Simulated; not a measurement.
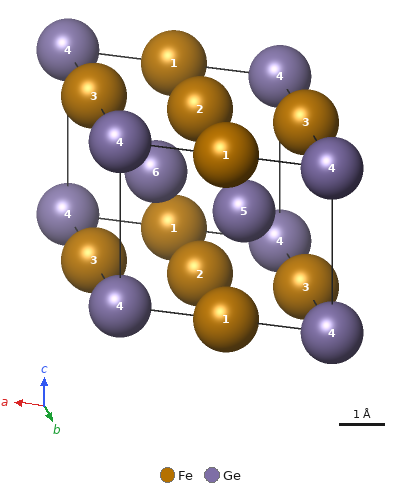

The structure as given in the input (spheres-only view of the cell of the calculation, seen at an oblique angle; atoms are numbered from 1 in the order of the input). An atom can appear more than once, as a periodic image.

## Run report: FeGe (charge −0.1), single-point calculation

The run: single-point calculation of FeGe (P6/mmm, 6 atoms in the cell, total charge −0.1). Method and program: DFT PBE, scalar-relativistic, plane waves, PAW, spin-polarised.

The structure derives from a Materials Project entry. Figures and captions count atoms from 1; the log counts them from 0 in places.

## What the program printed
```
Engine: dft, aarch64-unknown-linux-gnu
Pseudopotentials: kind: paw
Pseudopotential: Fe, paw, valence charge 16, recommended cutoff 420 eV (normal), Fe.paw
Pseudopotential: Ge, paw, valence charge 14, recommended cutoff 420 eV (normal), Ge.paw
Functional definition: PBE
  parameter kappa = 0.804
  parameter beta = 0.06672455060314922
  exchange = pbe_x(kappa = kappa, mu = beta*pi^2/3)
  correlation = pbe_c(beta = beta)
Crystal: 6 atoms, lattice volume = 89.023 Å³
Basis set: ecut = 500 eV, 2289 PW (Γ), exchange–correlation on 80×80×64 points (8 copies of the dense FFT grid, shifted against one another)
Bands: 57, of which v1, the nominal top of the filled ones, is band 45 counted from 1 (44 counted from 0)
Symmetry: 24 space group operations
Space group: P6/mmm (ITA 191), of the structure as read, at distance tolerance 4.5e-5 Å
Magnetic group: BNS 191.233 (UNI 1463), of the structure as read, at distance tolerance 4.5e-5 Å
k-points: 60 of 648
Non-local potential: Fe, projectors of the file, l = 0: 3, l = 1: 2, l = 2: 3, l = 3: 1
Non-local potential: Ge, projectors of the file, l = 0: 2, l = 1: 2, l = 2: 3, l = 3: 1
PAW form: soft (Blöchl's): semilocal exchange-correlation on the pseudo side does not see the compensation charge
PAW one-centre angular grid: Fe, 590 points (default); XC on 64 Gauss nodes
PAW one-centre angular grid: Ge, 590 points (default); XC on 64 Gauss nodes
Initial density: superposition of atomic densities (chi_scale 0.1, normalization cell)
Starting moments: Σ|m| = 4.58 μB on 6 of 6 sites
Initial wavefunctions: pseudopotential atomic-orbital guess
Functional: x = pbe(κ = 0.804, μ = 0.2195149727645171), c = pbe(β = 0.06672455060314922)
SCF iter   1: F=—  HF=-26320.064359 eV  |F-HF|=—  |Δ(HF+E_count)|=         —  Δρ=3.33e-2 (↑2.84e-2 ↓3.33e-2)  dr2=3.82e0  dr2_m=1.63e-1  M=3.766 μB ∫|m|=4.401 μB  β_m=0.30  ethr=3.10e-3  ⟨swp⟩=6.2  Hψ=23039  notcnv=0  defer=8
Mixer restart at iter 1: flushing history
preconditioner: auto → Kerker (q_TF=auto, 2.734 Å⁻¹)  [metal: Δε(μ)=0.001 eV  Ē_g=16.312 eV  σ=0.050 eV  W_gap=0.01  n_scr=26 (ndim 8)  ℏωp=32.0 eV  f_vac=0.001  D(μ)=4.57/eV (n_scr^D=44)]
spin=Collinear: Kerker preconditioning applied to the charge; magnetization (m = ρ↑ − ρ↓) channel mixes plain (no charge-response kernel on spin).
SCF iter   2: F=—  HF=-26322.296406 eV  |F-HF|=—  |Δ(HF+E_count)|=    2.23e0  Δρ=2.25e-2 (↑2.07e-2 ↓2.25e-2)  dr2=3.29e0  dr2_m=8.85e-2  M=3.746 μB ∫|m|=4.419 μB  β_m=0.61  ethr=3.10e-3  ⟨swp⟩=2.0  Hψ=8758  notcnv=0  defer=480
SCF iter   3: F=—  HF=-26325.487105 eV  |F-HF|=—  |Δ(HF+E_count)|=    3.19e0  Δρ=1.51e-2 (↑1.40e-2 ↓1.51e-2)  dr2=2.23e0  dr2_m=1.48e-2  M=3.709 μB ∫|m|=4.406 μB  β_m=0.81  ethr=3.10e-3  ⟨swp⟩=2.1  Hψ=8022  notcnv=0  defer=541
SCF iter   4: F=—  HF=-26325.506865 eV  |F-HF|=—  |Δ(HF+E_count)|=   1.98e-2  Δρ=8.08e-3 (↑8.08e-3 ↓3.20e-3)  dr2=2.08e-1  dr2_m=1.14e-2  M=3.803 μB ∫|m|=4.524 μB  β_m=0.78  ethr=2.47e-3  ⟨swp⟩=2.6  Hψ=10821  notcnv=0  defer=470
SCF iter   5: F=—  HF=-26325.512407 eV  |F-HF|=—  |Δ(HF+E_count)|=   5.54e-3  Δρ=1.44e-2 (↑6.44e-3 ↓1.44e-2)  dr2=3.58e-1  dr2_m=1.58e-2  M=3.974 μB ∫|m|=4.675 μB  β_m=0.78  ethr=2.31e-4  ⟨swp⟩=2.9  Hψ=10715  notcnv=0  defer=477
SCF iter   6: F=—  HF=-26325.665058 eV  |F-HF|=—  |Δ(HF+E_count)|=   1.53e-1  Δρ=2.66e-3 (↑2.66e-3 ↓1.88e-3)  dr2=1.44e-2  dr2_m=9.50e-4  M=3.980 μB ∫|m|=4.710 μB  β_m=0.70  ethr=2.31e-4  ⟨swp⟩=3.2  Hψ=13286  notcnv=0  defer=477
SCF iter   7: F=—  HF=-26325.656681 eV  |F-HF|=—  |Δ(HF+E_count)|=   8.38e-3  Δρ=2.37e-3 (↑2.37e-3 ↓1.59e-3)  dr2=1.14e-2  dr2_m=1.83e-4  M=4.023 μB ∫|m|=4.756 μB  β_m=0.85  ethr=1.60e-5  ⟨swp⟩=2.0  Hψ=11823  notcnv=0  defer=464
SCF iter   8: F=—  HF=-26325.657364 eV  |F-HF|=—  |Δ(HF+E_count)|=   6.83e-4  Δρ=7.52e-4 (↑7.52e-4 ↓6.07e-4)  dr2=1.48e-3  dr2_m=1.02e-5  M=4.041 μB ∫|m|=4.769 μB  β_m=0.92  ethr=1.26e-5  ⟨swp⟩=2.1  Hψ=8937  notcnv=0  defer=471
SCF iter   9: F=—  HF=-26325.658102 eV  |F-HF|=—  |Δ(HF+E_count)|=   7.38e-4  Δρ=4.25e-4 (↑9.87e-5 ↓4.25e-4)  dr2=3.00e-4  dr2_m=3.03e-5  M=4.042 μB ∫|m|=4.767 μB  β_m=0.96  ethr=1.64e-6  ⟨swp⟩=2.0  Hψ=8575  notcnv=0  defer=473
SCF iter  10: F=—  HF=-26325.658181 eV  |F-HF|=—  |Δ(HF+E_count)|=   7.91e-5  Δρ=7.78e-5 (↑4.08e-5 ↓7.78e-5)  dr2=1.95e-5  dr2_m=7.83e-7  M=4.042 μB ∫|m|=4.765 μB  β_m=0.98  ethr=3.32e-7  ⟨swp⟩=2.0  Hψ=8579  notcnv=0  defer=473
SCF iter  11: F=—  HF=-26325.658190 eV  |F-HF|=—  |Δ(HF+E_count)|=   8.84e-6  Δρ=1.70e-5 (↑1.70e-5 ↓1.32e-5)  dr2=9.84e-7  dr2_m=1.63e-8  M=4.042 μB ∫|m|=4.765 μB  β_m=0.99  ethr=2.16e-8  ⟨swp⟩=2.0  Hψ=9023  notcnv=0  defer=473
SCF iter  12: F=—  HF=-26325.658190 eV  |F-HF|=—  |Δ(HF+E_count)|=   4.71e-7  Δρ=1.31e-5 (↑1.31e-5 ↓1.13e-5)  dr2=5.18e-7  dr2_m=4.89e-9  M=4.042 μB ∫|m|=4.765 μB  β_m=0.85  ethr=1.09e-9  ⟨swp⟩=2.0  Hψ=10216  notcnv=0  defer=473
SCF iter  13: F=—  HF=-26325.658190 eV  |F-HF|=—  |Δ(HF+E_count)|=   1.63e-8  Δρ=3.15e-6 (↑2.67e-6 ↓3.15e-6)  dr2=2.64e-8  dr2_m=9.78e-10  M=4.042 μB ∫|m|=4.765 μB  β_m=0.75  ethr=5.75e-10  ⟨swp⟩=2.0  Hψ=10817  notcnv=0  defer=473
SCF iter  14: F=-26325.658190 eV  HF=-26325.658190 eV  |F-HF|=7.83e-8  |Δ(HF+E_count)|=   2.56e-9  Δρ=6.20e-6 (↑3.37e-6 ↓6.20e-6)  dr2=8.58e-8  dr2_m=2.29e-9  M=4.042 μB ∫|m|=4.765 μB  ethr=2.93e-11  ⟨swp⟩=9.2  Hψ=27862  notcnv=0
SCF 1 converged in 14 iterations: F = -26325.658190 eV  dr2 = 8.58e-8
  greatest PAW one-centre occupation: 1.001 electrons in one spin orbital (limit 2), on the Fe atom at site 1 (counted from 0), in its partial waves of l = 1
```

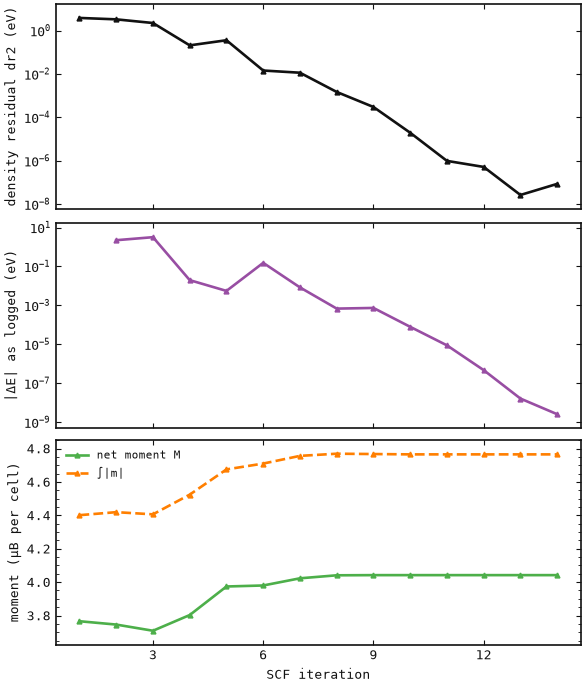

Convergence of the self-consistent field: density residual dr2, size of the energy change and magnetic moment against the SCF iteration. The residual comes down, with one marked jump up, by a factor of about 3, at step 14. The net moment goes from 3.8 to 4.0 μB per cell.

```
SCF converged after 14 iterations
Magnetization: 4.0420 μB (47.0710 up, 43.0290 down)
Absolute magnetization: 4.7672 μB (∫|ρ↑−ρ↓|, with the PAW one-centre terms)
Spin contamination: 0.1241 ħ² per cell (⟨S²⟩ above its minimum at these occupations)
Per-site moments (μB) at R_I (Å): [(1.4438688755134703, 1.0307554817569342), (1.4438688755134694, 1.0307554817569342), (1.4438688755134688, 1.0307554817569342), (-0.06938347154862018, 1.0307554817569342), (-0.049549358660402484, 1.0366978223869583), (-0.04954935866040251, 1.0366978223869583)]
Free energy (F): -26325.658190 eV
Harris-Foulkes:  -26325.658190 eV  (|F-HF|=7.83e-8)
Internal energy: -26325.651208 eV  (E = F + TS)
E sigma→0 (E₀):  -26325.654699 eV
Entropy (-TS):   -0.006983 eV (-1.164 meV/atom)
Fermi energy:    14.404517 eV
--- Per-component energies (eV) ---
  E_band       = -1065.649150
  E_kinetic    = 1395.192630
  E_local      = -14364.717432  (includes V_loc(G=0)·N_el)
  E_nonlocal   = 1910.103749
  E_hartree    = 6242.285192
  E_xc         = -583.163352
  E_vxc        = -653.209104  (∫ρ·V_xc dr)
  E_paw        = -10159.547624  (= ΣΔE_a)
  E_vpaw       = -1837.558786  (= ΣTr[D̂ρ^β])
  E_aug_tail   = 0.000788  (compensation charges beyond the density's cutoff)
  E_ewald      = -10765.805157
  E_smearing   = -0.006983  (= −TS)
  E_closure    = 0.000000  (closes the sum)
  E_deformation_potential = -2.175897  (in the stress; not in F)
  Σ components = -26325.658190   (vs F -26325.658190, Δ=0.00e0)
--- Forces (eV/Å), atoms counted from 1 ---
  atom   1  Fe    -0.00000000     0.00000000     0.00000000
  atom   2  Fe     0.00000000    -0.00000000     0.00000000
  atom   3  Fe     0.00000000     0.00000000     0.00000000
  atom   4  Ge     0.00000000     0.00000000     0.00000000
  atom   5  Ge     0.00000000     0.00000000     0.00000000
  atom   6  Ge     0.00000000    -0.00000000     0.00000000
  max |Σ_I F_I| component: 5.55e-17 eV/Å
--- Stress (GPa, compression-positive) ---
       -4.624136       0.000000       0.000000
        0.000000      -4.624136       0.000000
        0.000000       0.000000      -5.924166
  P = ⅓ Tr σ = -5.0575 GPa (-50.575 kbar)
--- Band table (eV; the first three rows and the last of 120) ---
  k-point 0 ↑: bands = ["-73.5466", "-73.5038", "-73.5038", "-39.8652", "-39.6859", "-39.6859", "-39.5593", "-39.5199", "-39.5199", "-39.5159", "-39.5159", "-39.5019", "-10.6214", "-10.5503", "-10.5503", "-10.5041", "-10.5041", "-10.4622", "-10.4622", "-10.4301", "-10.4301", "-10.4249", "-10.4249", "-10.4122", "-10.3977", "-10.3977", "-10.3576", "1.9557", "5.8415", "7.7892", "9.4638", "9.6785", "9.6785", "9.9066", "11.1190", "11.2857", "11.2857", "11.3866", "11.3866", "11.5886", "11.5886", "12.8756", "12.8756", "13.1052", "13.1162", "13.1162", "14.1317", "14.6168", "15.5973", "15.5973", "17.0389", "17.3919", "18.5218", "18.5218", "19.4928", "20.3098", "21.1649"]
  k-point 1 ↑: bands = ["-73.5465", "-73.5038", "-73.5038", "-39.8651", "-39.6859", "-39.6859", "-39.5594", "-39.5199", "-39.5199", "-39.5158", "-39.5158", "-39.5019", "-10.6209", "-10.5506", "-10.5506", "-10.5039", "-10.5039", "-10.4620", "-10.4620", "-10.4341", "-10.4341", "-10.4221", "-10.4221", "-10.4109", "-10.3973", "-10.3973", "-10.3578", "2.0879", "5.7622", "7.5819", "9.4606", "9.8213", "9.8213", "9.8308", "11.2040", "11.2040", "11.2162", "11.2963", "11.2963", "11.8153", "11.8153", "12.8762", "12.8762", "13.0997", "13.1057", "13.1057", "14.1900", "14.6168", "15.3184", "15.3184", "16.5860", "18.0165", "18.0315", "18.3225", "18.3225", "20.5339", "20.5339"]
  k-point 2 ↑: bands = ["-73.5465", "-73.5037", "-73.5037", "-39.8650", "-39.6859", "-39.6859", "-39.5599", "-39.5200", "-39.5200", "-39.5158", "-39.5158", "-39.5019", "-10.6197", "-10.5513", "-10.5513", "-10.5033", "-10.5033", "-10.4614", "-10.4614", "-10.4399", "-10.4399", "-10.4190", "-10.4190", "-10.4078", "-10.3964", "-10.3964", "-10.3583", "2.4754", "5.4480", "7.2406", "8.7378", "10.2225", "10.2225", "10.6406", "11.0075", "11.0075", "11.3213", "11.3405", "11.3405", "12.1284", "12.1284", "12.8767", "12.8767", "13.0809", "13.0809", "13.0863", "14.1975", "14.5471", "14.5471", "14.6170", "15.7790", "16.3673", "17.8583", "17.8583", "19.7147", "19.7846", "19.7846"]
  k-point 59 ↓: bands = ["-71.8691", "-71.8691", "-71.8465", "-38.0915", "-38.0915", "-38.0495", "-37.9656", "-37.9656", "-37.9208", "-37.9208", "-37.9192", "-37.8992", "-10.6241", "-10.5653", "-10.5653", "-10.5445", "-10.4996", "-10.4996", "-10.4490", "-10.4450", "-10.4450", "-10.4389", "-10.4250", "-10.4250", "-10.4042", "-10.3882", "-10.3882", "5.0755", "5.0755", "5.4165", "8.4346", "8.4346", "8.9118", "11.3587", "11.3587", "12.2522", "12.2522", "12.2892", "13.0623", "13.0623", "13.7432", "13.7661", "13.7661", "14.0875", "14.1658", "14.3760", "14.3760", "15.1503", "15.7493", "17.5464", "17.5464", "18.2922", "18.2922", "19.2768", "20.9917", "23.9893", "24.2440"]
--- Löwdin populations: 6 sites ---
  site symbol       q [e]    m [muB]
     0     Fe     15.6069     1.4693
     1     Fe     15.6069     1.4693
     2     Fe     15.6069     1.4693
     3     Ge     14.2738    -0.1591
     4     Ge     14.2626    -0.0855
     5     Ge     14.2626    -0.0855
  spilling = 0.005329 (of n_electrons = 90.100000)
--- Bader charges: 6 sites ---
  site symbol  charge [e]  shift [e]    m [muB]
     0     Fe      0.0208     0.0019     1.4538
     1     Fe      0.0208     0.0019     1.4538
     2     Fe      0.0208     0.0019     1.4538
     3     Ge     -0.0520     0.0027    -0.1309
     4     Ge     -0.0552     0.0015    -0.0941
     5     Ge     -0.0552     0.0015    -0.0941
  estimated error of the sums over rays = 8.6e-4 e
```

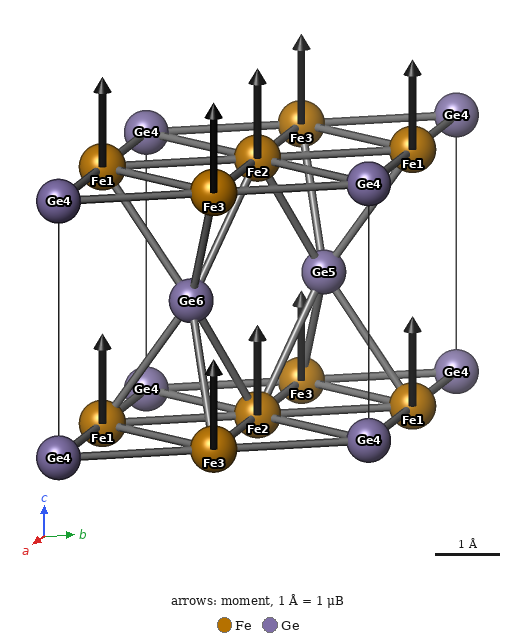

Magnetic moments of the sites as black arrows (ball-and-stick view of the cell of the calculation, seen slightly off an axis; atoms are numbered from 1 in the order of the input); small moments hardly show. The run is collinear, so the axis drawn is arbitrary. Site moments: all 3 Fe atoms (1.44 μB); Ge4 (−0.07 μB). They are counted near the atoms and needn't add up to the moment of the cell.

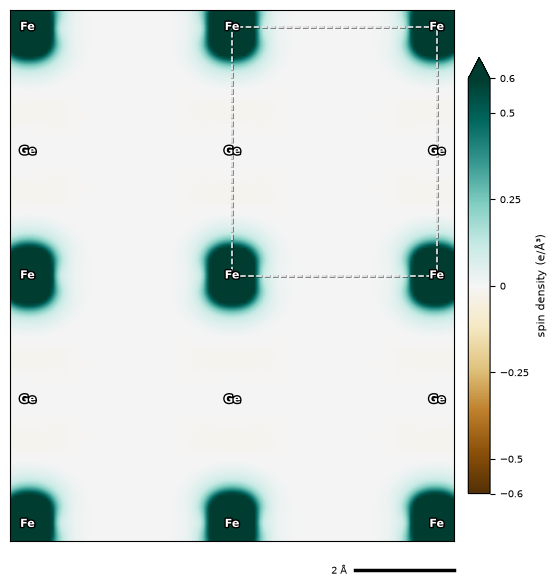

Spin density (up minus down) on the (11̄0) plane of the conventional cell. The section cuts through Fe and Ge sites. The cell of the calculation (6 atoms) carries 4.0 μB net. In a PAW calculation such maps are meaningful between the atoms, not at the nuclei.

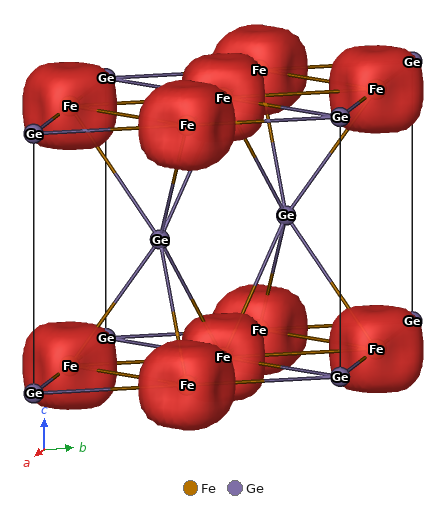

Isosurface of the spin density (up minus down) at +0.2 e/Å³ (red), seen slightly off an axis. Sticks mark near contacts. The outline is the cell set on symmetry axes. The cell of the calculation (6 atoms) carries 4.0 μB net.

This output came from the following input.

## Input file
```yaml
crystal:
  lattice:
    - [4.9976023358, 0.0, 0.0]
    - [-2.4988011679, 4.3280505808, 0.0]
    - [0.0, 0.0, 4.11576135]
  atoms:
    - { symbol: Fe, position: [0.5, 0.0, 0.0], spin: 1.47 }
    - { symbol: Fe, position: [0.5, 0.5, 0.0], spin: 1.47 }
    - { symbol: Fe, position: [0.0, 0.5, 0.0], spin: 1.47 }
    - { symbol: Ge, position: [0.0, 0.0, 0.0], spin: -0.07 }
    - { symbol: Ge, position: [0.33333333, 0.66666667, 0.5], spin: -0.05 }
    - { symbol: Ge, position: [0.66666667, 0.33333333, 0.5], spin: -0.05 }
magnetization:
  spin_polarized: true
total_charge: -0.1
basis:
  ecutwfc: 500
  fft_grid_basis: typed
kpoints:
  mp_grid: { grid: [9, 9, 8] }
hamiltonian:
  xc: pbe
  pseudopotentials: { kind: paw }
scf:
  occupations: { method: gaussian, width: 0.05 }
output:
  forces: true
  stress: true
  eigenvalues: true
  bader: true
  write_density: true
  volumetric_format: npy
  populations: true
```

Launch command:
```bash
dft run input.yaml --threads 2 --pin off --max-ram 4096MiB --backend cpu --events-out ev --progress --plain --runs-dir out
```

## Key numbers

```json
{"quantity": "outcome", "value": "converged"}
{"quantity": "space group (tolerance 0.01 Å)", "value": "P6/mmm (191)"}
{"quantity": "electrons treated", "value": "90.100"}
{"quantity": "free energy", "value": "−26325.6582 eV"}
{"quantity": "Fermi energy", "value": "14.405 eV"}
{"quantity": "gap on the k-point mesh", "value": "none (metallic)"}
{"quantity": "net moment of the cell", "value": "4.04 μB"}
{"quantity": "integrated absolute moment", "value": "4.77 μB"}
{"quantity": "pressure", "value": "−5.06 GPa"}
{"quantity": "largest force (length of the vector)", "value": "under 0.001 eV/Å"}
{"quantity": "hardware", "value": "2 threads of Arm Neoverse N1, 98 GiB of memory available, shared host"}
{"quantity": "wall time", "value": "1.9 min (CPU time 3.8 min)"}
{"quantity": "peak memory", "value": "0.81 GiB"}
```

The cell is charged and computed with a neutralising background, so its energy and pressure depend on the cell and aren't those of a real crystal.
